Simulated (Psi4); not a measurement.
**B3LYP/6-31G(d) (spherical functions) run of SiH2Cl2 (dichlorosilane (DCS))**

Aim: the vertical singlet–triplet gap of SiH2Cl2 (dichlorosilane (DCS)) at B3LYP/6-31G* (spherical functions), from 2 runs. 

Program for the calculation: Psi4 1.11.

2 further runs of the same task are left out: 2 set aside as unsound or not needed.

**Experimental background.**

From NIST CCCBDB, for the gas: dipole moment 1.13 D.

The results are compared with them further down.

### Step 1. Starting point

SiH2Cl2: 5 atoms, total charge 0, spin state singlet. As SMILES, `Cl[SiH2]Cl`. Geometry: relaxed at PBE0-D4/def2-TZVP.

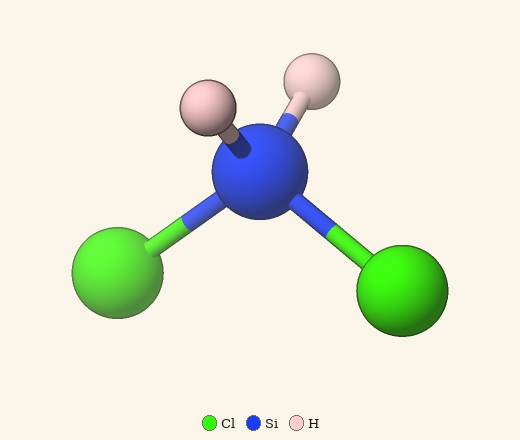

Viewed from a chosen angle; chlorine green, silicon blue, hydrogen pink.

### Step 2. Energy and forces at B3LYP/6-31G(d) (spherical functions)

File cl2h2si.in:

```
memory 1600 mb

molecule system {
  0 1
  Cl    -1.036100    -0.393400     1.609300
  Si     0.136800    -0.071700    -0.028900
  Cl    -0.799200     1.196800    -1.324000
  H      0.352000    -1.362200    -0.711200
  H      1.396500     0.556600     0.413400
  symmetry c1
}

set basis 6-31G*
set puream true
set e_convergence 1e-09
set d_convergence 1e-08
set scf_type pk
set dft_radial_points 99
set dft_spherical_points 590

e_tot, wfn = gradient("b3lyp", return_wfn=True)
oeprop(wfn, "DIPOLE", "QUADRUPOLE", "LOWDIN_CHARGES", title="B3LYP")
```

The run is started by

```bash
$ psi4 -i cl2h2si.in -o cl2h2si.out -n 1
```

cl2h2si.out:

```text
[...]
  Running in c1 symmetry.
[...]
  Nuclear repulsion =  191.963420987880852
[...]
  Multiplicity = 1
[...]
  Nalpha       = 25
  Nbeta        = 25
[...]
    Number of basis functions: 58
[...]
   @RKS iter   1: -1211.13629018167035   -8.08302e-02   4.01811e-03 ADIIS/DIIS
[...]
   @RKS iter   9: -1211.17160206231938   -1.36424e-12   4.67620e-09 DIIS
[...]
    Orbital Energies [Eh]
    ---------------------
    Doubly Occupied:
       1A   -101.533819     2A   -101.533806     3A    -66.200804
       4A     -9.469031     5A     -9.469000     6A     -7.229553
       7A     -7.229536     8A     -7.223394     9A     -7.223374
      10A     -7.223046    11A     -7.223027    12A     -5.358339
      13A     -3.718387    14A     -3.716504    15A     -3.713850
      16A     -0.860388    17A     -0.835172    18A     -0.559888
      19A     -0.422888    20A     -0.419915    21A     -0.419700
      22A     -0.349674    23A     -0.344050    24A     -0.334407
      25A     -0.325535
[...]
  @RKS Final Energy: -1211.17160206231938
   => Energetics <=
    Nuclear Repulsion Energy =            191.9634209878808520
    One-Electron Energy =               -2055.5611424124545010
    Two-Electron Energy =                 715.4798463431408209
    DFT Exchange-Correlation Energy =     -63.0537269808864664
    Empirical Dispersion Energy =           0.0000000000000000
    VV10 Nonlocal Energy =                  0.0000000000000000
    Total Energy =                      -1211.1716020623193799
[...]
  -Total Gradient:
     Atom            X                  Y                   Z
    ------   -----------------  -----------------  -----------------
       1        0.005002609155     0.002063850505    -0.008169438533
       2       -0.007958624831     0.003588499290     0.001275670024
       3        0.003819197669    -0.006042611842     0.006760040809
       4       -0.000341954773     0.000366589334     0.000166607827
       5       -0.000525598595     0.000025632910    -0.000032166460
[...]
 Multipole Moments:
 ------------------------------------------------------------------------------------
     Multipole            Electronic (a.u.)      Nuclear  (a.u.)        Total (a.u.)
 ------------------------------------------------------------------------------------
 L = 1.  Multiply by 2.5417464519 to convert [e a0] to [Debye]
 Dipole X            :         -2.8059088            3.3608640            0.5549552
 Dipole Y            :          1.2598313           -1.5089095           -0.2490782
 Dipole Z            :          0.4564633           -0.5468273           -0.0903640
 Magnitude           :                                                    0.6149641
 L = 2.  Multiply by 1.3450342976 to convert [e a0^2] to [Debye ang]
 Quadrupole XX       :        -86.6128375           58.3587531          -28.2540844
 Quadrupole XY       :          9.1141448           -9.5477863           -0.4336415
[...]
```

Run time: 11 s. Hardware: 1 thread of Intel Xeon Platinum 8375C at 2.90GHz (Ice Lake), shared host; peak memory 0.61 GiB.

### Step 3. The triplet, same level

File input.json:

```json
{
  "schema_name": "qcschema_input",
  "schema_version": 1,
  "molecule": {
    "schema_name": "qcschema_molecule",
    "schema_version": 2,
    "symbols": ["Cl", "Si", "Cl", "H", "H"],
    "geometry": [-1.95794524, -0.74341826, 3.04113625, 0.25851453, -0.13549336, -0.05461309, -1.51026912, 2.26162423, -2.50199739, 0.6651836, -2.57418493, -1.34397322, 2.63900253, 1.05182156, 0.78121278],
    "molecular_charge": 0,
    "molecular_multiplicity": 3,
    "fix_symmetry": "c1"
  },
  "driver": "gradient",
  "model": {
    "method": "b3lyp",
    "basis": "6-31G*"
  },
  "keywords": {
    "reference": "uks",
    "puream": true,
    "e_convergence": 1e-09,
    "d_convergence": 1e-08,
    "scf_type": "pk",
    "dft_radial_points": 99,
    "dft_spherical_points": 590,
    "maxiter": 200
  }
}
```

The run is started by

```bash
$ psi4 --qcschema input.json -n 1 --memory 1600MB
```

stdout:

```text
[...]
  Running in c1 symmetry.
[...]
  Nuclear repulsion =  191.963421061022530
[...]
  Multiplicity = 3
[...]
  Nalpha       = 26
  Nbeta        = 24
[...]
    Number of basis functions: 58
[...]
   @UKS iter   1: -1210.86115450738430    1.94306e-01   4.18813e-03 DIIS/ADIIS
[...]
   @UKS iter  22: -1210.90482038277833   -1.81899e-12   8.15514e-09 DIIS
[...]
   @S^2 Observed:                2.003097490E+00
[...]
    Orbital Energies [Eh]
    ---------------------
    Alpha Occupied:
       1A   -101.554030     2A   -101.553683     3A    -66.157196
       4A     -9.488720     5A     -9.488296     6A     -7.249404
       7A     -7.248874     8A     -7.246649     9A     -7.246291
      10A     -7.241064    11A     -7.240679    12A     -5.324240
      13A     -3.684314    14A     -3.681103    15A     -3.678978
      16A     -0.878318    17A     -0.856970    18A     -0.577685
      19A     -0.446434    20A     -0.434952    21A     -0.433792
      22A     -0.377007    23A     -0.366501    24A     -0.360043
      25A     -0.350204    26A     -0.065685
    Alpha Virtual:
[...]
  @UKS Final Energy: -1210.90482038277833
   => Energetics <=
    Nuclear Repulsion Energy =            191.9634210610225296
    One-Electron Energy =               -2055.1862790821000999
    Two-Electron Energy =                 715.3297172046419519
    DFT Exchange-Correlation Energy =     -63.0116795663428704
    Empirical Dispersion Energy =           0.0000000000000000
    VV10 Nonlocal Energy =                  0.0000000000000000
    Total Energy =                      -1210.9048203827785528
[...]
 Multipole Moments:
 ------------------------------------------------------------------------------------
     Multipole            Electronic (a.u.)      Nuclear  (a.u.)        Total (a.u.)
 ------------------------------------------------------------------------------------
 L = 1.  Multiply by 2.5417464519 to convert [e a0] to [Debye]
 Dipole X            :         -2.9746537            3.3608640            0.3862102
 Dipole Y            :          1.3399899           -1.5089095           -0.1689196
 Dipole Z            :          0.4762485           -0.5468273           -0.0705788
 Magnitude           :                                                    0.4274033
[...]
  -Total Gradient:
     Atom            X                  Y                   Z
    ------   -----------------  -----------------  -----------------
       1        0.024984209460     0.028231186807    -0.071367136906
       2       -0.018959807891     0.009457045711     0.001455681768
       3        0.015233436752    -0.047343018382     0.066637033172
       4       -0.008575885222     0.008599433343     0.003847804756
       5       -0.012685753019     0.001057060155    -0.000572768349
[...]
```

The result, in JSON:

```text
{
 "driver": "gradient",
 "model": {
  "method": "b3lyp",
  "basis": "6-31G*"
 },
 "success": true,
 "return_result": [0.024984209460000684, 0.0282311868068812, -0.07136713690649682, -0.018959807890891866, 0.00945704571142525, 0.0014556817675788012, 0.015233436751759089, -0.047343018381746926, 0.06663703317158608, -0.008575885221968504, 0.008599433342798696, 0.0038478047563968026, -0.0126857530185253, 0.0010570601550833475, -0.0005727683486079146],
 "properties": {
  "calcinfo_nbasis": 58,
  "calcinfo_nmo": 58,
  "calcinfo_nalpha": 26,
  "calcinfo_nbeta": 24,
  "calcinfo_natom": 5,
  "nuclear_repulsion_energy": 191.96342106102253,
  "return_energy": -1210.9048203827783,
  "return_gradient": [0.024984209460000684, 0.0282311868068812, -0.07136713690649682, -0.018959807890891866, 0.00945704571142525, 0.0014556817675788012, 0.015233436751759089, -0.047343018381746926, 0.06663703317158608, -0.008575885221968504, 0.008599433342798696, 0.0038478047563968026, -0.0126857530185253, 0.0010570601550833475, -0.0005727683486079146],
  "scf_one_electron_energy": -2055.1862790821,
  "scf_two_electron_energy": 715.329717204642,
  "scf_xc_energy": -63.01167956634287,
  "scf_dipole_moment": [0.3862102456142904, -0.16891959354707242, -0.07057876601365576],
  "scf_total_energy": -1210.9048203827783,
  "scf_total_gradient": [0.024984209460000684, 0.0282311868068812, -0.07136713690649682, -0.018959807890891866, 0.00945704571142525, 0.0014556817675788012, 0.015233436751759089, -0.047343018381746926, 0.06663703317158608, -0.008575885221968504, 0.008599433342798696, 0.0038478047563968026, -0.0126857530185253, 0.0010570601550833475, -0.0005727683486079146],
  "scf_iterations": 22
 }
}
```

It took 24 s on 1 thread of Intel Xeon Platinum 8375C at 2.90GHz (Ice Lake), shared host; peak memory 0.62 GiB.

### Step 4. What came out

At B3LYP/6-31G* (spherical functions):

| quantity | value |
| --- | --- |
| singlet: total energy | -1211.17160 Eh |
| singlet: dipole moment | 1.56 D |
| singlet: HOMO energy | -8.86 eV |
| singlet: LUMO energy | -0.14 eV |
| singlet: HOMO–LUMO gap | 8.72 eV |
| singlet: largest force on an atom | 0.506 eV/Å |
| triplet: total energy | -1210.90482 Eh |
| triplet: dipole moment | 1.09 D |
| triplet: HOMO energy (highest over α and β) | -1.79 eV |
| triplet: ⟨S²⟩ | 2.003 |
| triplet: largest force on an atom | 4.276 eV/Å |
| vertical energy of the triplet above the singlet | 7.259 eV |

In words: At this shape the triplet lies 7.26 eV (700 kJ/mol) above the singlet. The largest force (singlet) is 0.51 eV/Å: the shape isn't a stationary point for this species at this level. At B3LYP/6-31G*: Experiment gives 1.13 D for the dipole moment (NIST CCCBDB), so the computed value is 0.43 D (38 %) too high.
